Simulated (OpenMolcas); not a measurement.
# revPBE/cc-pVTZ run of ClF (chlorine monofluoride)

Aim: energy and forces of ClF (chlorine monofluoride). 

The calculation is run with OpenMolcas 26.06.

**The experiment to reproduce.**

From NIST CCCBDB, for the gas: dipole moment 0.88 D.

How close the calculation comes is told below.

## (1) The system as given

The species is ClF (2 atoms), meant as a singlet with charge 0. As SMILES, `FCl`. The shape is that of a PBE0-D4/def2-TZVP optimisation.

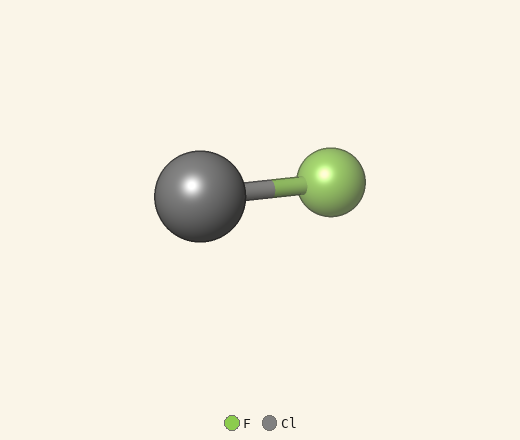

The structure, seen from a chosen angle (fluorine green, chlorine grey).

## (2) Energy and gradient at revPBE/cc-pVTZ

Contents of job.inp:

```
* ClF Kohn-Sham DFT

&GATEWAY
  BasLib=$CurrDir
  Coord
  2
  bohr
  F      0.00000000     0.00000000     0.05912953
  Cl     0.00000000     0.00000000     3.11986224
  Basis=cc-pVTZ
  Group=NoSym

&SEWARD
  GridInput
  Grid=UltraFine
  End of Grid

&SCF
  KSDFT=revPBE
  Thresholds=1e-10 1e-07 1e-07 1e-05
  PrOrbitals=1 1

&ALASKA
```

The basis set cc-pVTZ is read from a file made from the Basis Set Exchange's data (not shown).

Command:

```bash
$ export MOLCAS_MEM=1860
$ pymolcas job.inp > job.log
```

The log of the run:

```text
--- Start Module: gateway ---
[...]
--- Stop Module: gateway /rc=_RC_ALL_IS_WELL_ ---
[...]
      Basis functions           64
[...]
--- Start Module: scf ---
[...]
       Convergence after  12 Iterations
[...]
::    Total KS-DFT energy                            -559.9016306848
[...]
      Total spin, S                                     0.0000000000
[...]
      Total electronic charge=   26.000000
      Total            charge=   -0.000000
[...]
      Dipole Moment (debye):
      Origin of the operator (angstrom)=    0.0000    0.0000    1.0808
                   X=  2.0829E-15               Y= -6.5640E-16               Z=  7.4827E-01           Total=  7.4827E-01
      Quadrupole Moment (debye*angstrom):
[...]
--- Stop Module: scf /rc=_RC_ALL_IS_WELL_ ---
[...]
--- Start Module: alaska ---
[...]
 *              Molecular gradients               *
 **************************************************
  Irreducible representation: a
 ------------------------------------------------------------------------------------------
                              X                       Y                       Z
 ------------------------------------------------------------------------------------------
  F1               -4.00082566223191E-15    4.88052477660196E-15    2.56563856913772E-02
  CL2               3.99571635122224E-15   -4.87835637267061E-15   -2.56563856913630E-02
 ------------------------------------------------------------------------------------------
--- Stop Module: alaska /rc=_RC_ALL_IS_WELL_ ---
[...]
```

It took 6.6 s on 1 thread of Arm Neoverse V2, shared host; peak memory 0.4 GiB.

## (3) Summary of results

Level: revPBE/cc-pVTZ.

| quantity | value |
| --- | --- |
| total energy | -559.90163 Eh |
| dipole moment | 0.75 D |
| HOMO energy | -7.60 eV |
| LUMO energy | -4.01 eV |
| HOMO–LUMO gap | 3.59 eV |
| largest force on an atom | 1.319 eV/Å |

**Reading.** The largest force is 1.32 eV/Å: the shape isn't a stationary point for this species at this level. Experiment gives 0.88 D for the dipole moment (NIST CCCBDB), so the computed value is 0.13 D (15 %) too low.
